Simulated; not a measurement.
# AlCCl (singlet): one geometry, many settings

What do other methods and options give for AlCCl (singlet) at this geometry, and how long do they take?

Program: an electronic-structure code, Gaussian basis. Level of theory: the settings change from run to run. These are calculated values, not measurements.

10 further runs of the same task are left out: 5 that didn't finish, 5 set aside as unsound or not needed. Runs told in other sessions of the task aren't counted.

**1. The system**

The geometry is a PBE0/def2-TZVP stationary point (not a proven minimum).

3 atoms, charge 0, spin multiplicity 1.

Atoms are counted from 1 here; the program's logs count them from 0.

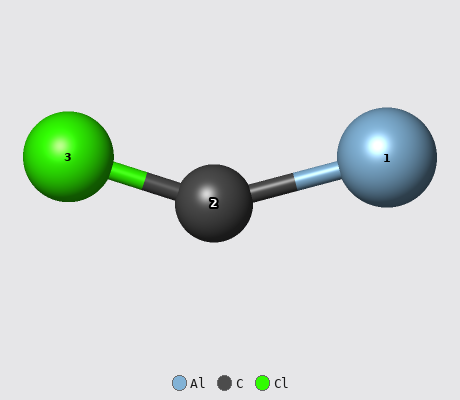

The geometry (aluminium light blue, carbon dark grey, chlorine green); atoms are numbered from 1 in the order of the file.

**2. CASSCF(2,10)/cc-pVDZ**

File in.yaml:

```yaml
crystal:
  periodic: [false, false, false]
  atoms:
    - {symbol: Al, position_ang: [0.000000, -0.084423, 1.918457]}
    - {symbol: C, position_ang: [0.000000, 0.414488, 0.073585]}
    - {symbol: Cl, position_ang: [0.000000, -0.076169, -1.484972]}
basis:
  gaussian: {orbitals: cc-pVDZ, fitting: {mean_field: def2-universal-jkfit}}
correlation: {active_space: {window: {electrons: 2, orbitals: 10}}}
```

Launch:

```console
> dft run in.yaml --threads 1 --pin off --events-out ev --progress --plain --max-ram 2393MiB
```

Standard output:

```text
Functional definition: HF
  name "HF"
  cite "Fock, Z. Phys. 61, 126 (1930) doi:10.1007/BF01340294"
  parent pbe
  exchange = exact_x
  correlation = 0
331 factors; integrals over basis functions are off by at most 5.0e-2 eV
mean field evaluation 1: about -20111.5747 eV, gradient 1.2e1 eV
mean field evaluation 2: about -20112.3152 eV, gradient 6.8e0 eV
mean field evaluation 4: about -20112.5883 eV, gradient 1.2e0 eV
mean field evaluation 8: about -20112.6230 eV, gradient 8.8e-7 eV
mean field evaluation 16: about -20112.7334 eV, gradient 2.7e-4 eV
mean field evaluation 32: about -20112.6230 eV, gradient 2.3e-3 eV
mean field -20112.73336219 eV, -739.1293181600 hartree, gradient 5.5e-6 eV, S^2 0.000000; 5 other end points of the search recorded, 0 dependent functions left out
reference -20112.73336219 eV, -739.1293181600 hartree; 18, 18 occupied and 32, 32 virtual orbitals, 331 factors
state -20113.71801507 eV, -739.1655034861 hartree
the orbitals are reached from a further start. From the first start the search ends at -20113.32135293 eV, -739.1509264214 hartree
Total energy: -20113.71801507 eV, -739.1655034861 hartree
```

It took 18 s on 1 thread of Arm Neoverse V1, shared host.

From the report: 100 determinants; active occupations 1.88, 0.06, 0.04, 0.01, 0.00, 0.00, 0.00, 0.00, 0.00, 0.00.

**3. BCCD(T) on RHF/cc-pVDZ**

in.yaml, as its differences from that of step 2:

```diff
@@ -7,3 +7,4 @@
 basis:
-  gaussian: {orbitals: cc-pVDZ, fitting: {mean_field: def2-universal-jkfit}}
-correlation: {active_space: {window: {electrons: 2, orbitals: 10}}}
+  gaussian: {orbitals: cc-pVDZ}
+magnetization: {spin_polarized: false}
+correlation: {method: bccd_t, electrons: all}
```

The command is unchanged.

Standard output, cut to the lines that bear on the results:

```text
Functional definition: HF
  name "HF"
  cite "Fock, Z. Phys. 61, 126 (1930) doi:10.1007/BF01340294"
  parent pbe
[...]
511 factors; integrals over basis functions are off by at most 1.3e-3 eV
[...]
mean field -20112.73464625 eV, -739.1293653484 hartree, gradient 1.9e-6 eV, S^2 0.000000; 6 other end points of the search recorded, 0 dependent functions left out; unrestricted orbitals would lower it
determinant -20112.73464625 eV, -739.1293653484 hartree, with singles and doubles -20121.90096474 eV, -739.4662213397 hartree
determinant -20112.62444396 eV, -739.1253154892 hartree, with singles and doubles -20121.97723709 eV, -739.4690242970 hartree
determinant -20112.73464625 eV, -739.1293653484 hartree, with singles and doubles -20121.90558998 eV, -739.4663913143 hartree
determinant -20112.62444396 eV, -739.1253154892 hartree, with singles and doubles -20121.99682451 eV, -739.4697441214 hartree
[...]
unrestricted determinant -20113.96551915 eV, -739.1745990933 hartree, S^2 1.1612
reference -20112.62444396 eV, -739.1253154892 hartree; 18, 18 occupied and 32, 32 virtual orbitals, 511 factors
second order -8.31307400 eV of doubles, -0.00000000 eV of singles
cycle   1  -9.31957345 eV  change    5.3e-2 eV  update   2.8e-2
[...]
cycle  10  -9.31628381 eV  change    2.2e-5 eV  update   4.3e-5
perturbative correction -0.48381244 eV, -0.0177797794 hartree
Total energy: -20122.42454022 eV, -739.4854623840 hartree
```

Wall time 9 s (1 thread of Arm Neoverse V1, shared host).

From the report: correlation -9.8001 eV; largest double amplitude 0.10.

**4. CCSDT on RHF/cc-pVDZ**

in.yaml, as its differences from that of step 3:

```diff
@@ -9,2 +9,4 @@
 magnetization: {spin_polarized: false}
-correlation: {method: bccd_t, electrons: all}
+correlation: {method: ccsdt, electrons: outside_noble_gas}
+scf: {lower_state_search: full}
+output: {forces: true}
```

Launched as before.

Standard output, cut to the lines that bear on the results:

```text
Functional definition: HF
  name "HF"
  cite "Fock, Z. Phys. 61, 126 (1930) doi:10.1007/BF01340294"
  parent pbe
[...]
952 factors; integrals over basis functions are off by at most 1.0e-7 eV
[...]
mean field -20112.73471518 eV, -739.1293678815 hartree, gradient 8.9e-7 eV, S^2 0.000000; 6 other end points of the search recorded, 0 dependent functions left out; unrestricted orbitals would lower it
determinant -20112.73471518 eV, -739.1293678815 hartree, with singles and doubles -20121.57003957 eV, -739.4540600642 hartree
determinant -20112.62451212 eV, -739.1253179938 hartree, with singles and doubles -20121.64633900 eV, -739.4568640166 hartree
determinant -20112.73471518 eV, -739.1293678815 hartree, with singles and doubles -20121.57483653 eV, -739.4542363492 hartree
determinant -20112.62451212 eV, -739.1253179938 hartree, with singles and doubles -20121.66611574 eV, -739.4575907984 hartree
[...]
unrestricted determinant -20113.96560140 eV, -739.1746021159 hartree, S^2 1.1612
11 core orbitals not correlated: weight in the atoms' cores, before any rotation towards them, 1.000 or more for the frozen orbitals, at most 0.000 for the correlated occupied ones
reference -20112.62451212 eV, -739.1253179938 hartree; 7, 7 occupied and 32, 32 virtual orbitals, 952 factors
second order -7.94278166 eV of doubles, -0.00000000 eV of singles
cycle   1  -8.48892254 eV  change   -5.5e-1 eV  update   1.3e-1
[...]
cycle  34  -9.55494762 eV  change    5.1e-7 eV  update   2.4e-7
[...]
Total energy: -20122.17945974 eV, -739.4764558424 hartree
Atom 0 at     0.000000    -0.084423     1.918457 Å, force    -0.000000    -0.190570     0.641423 eV/Å
Atom 1 at     0.000000     0.414488     0.073585 Å, force     0.000000     0.649243     0.751208 eV/Å
Atom 2 at     0.000000    -0.076169    -1.484972 Å, force    -0.000000    -0.458672    -1.392631 eV/Å
Dipole moment:     0.000000     0.009738    -0.098746 e Å
```

Wall time 82 s (1 thread of Arm Neoverse V1, shared host); peak memory 0.39 GiB.

From the report: correlation -9.5549 eV; T1 0.053; largest double amplitude 0.33.

**5. The runs in one table**

```csv
level,correlated,functions,energy (eV),time
"CASSCF(2,10)/cc-pVDZ",,50,-20113.7180,18 s
BCCD(T) on RHF/cc-pVDZ,all,50,-20122.4245,9 s
CCSDT on RHF/cc-pVDZ,outside noble gas,50,-20122.1795,82 s
```

**6. Outcome**

| quantity | value |
| --- | --- |
| runs | 3 |
| quickest | BCCD(T) on RHF/cc-pVDZ, 9 s |
| slowest | CCSDT on RHF/cc-pVDZ, 82 s |

What this shows: Total energies in different bases, with other cores or another treatment of relativity can't be set against each other. CCSDT on RHF/cc-pVDZ took 9 times as long as BCCD(T) on RHF/cc-pVDZ; the jobs differ in more than the method.
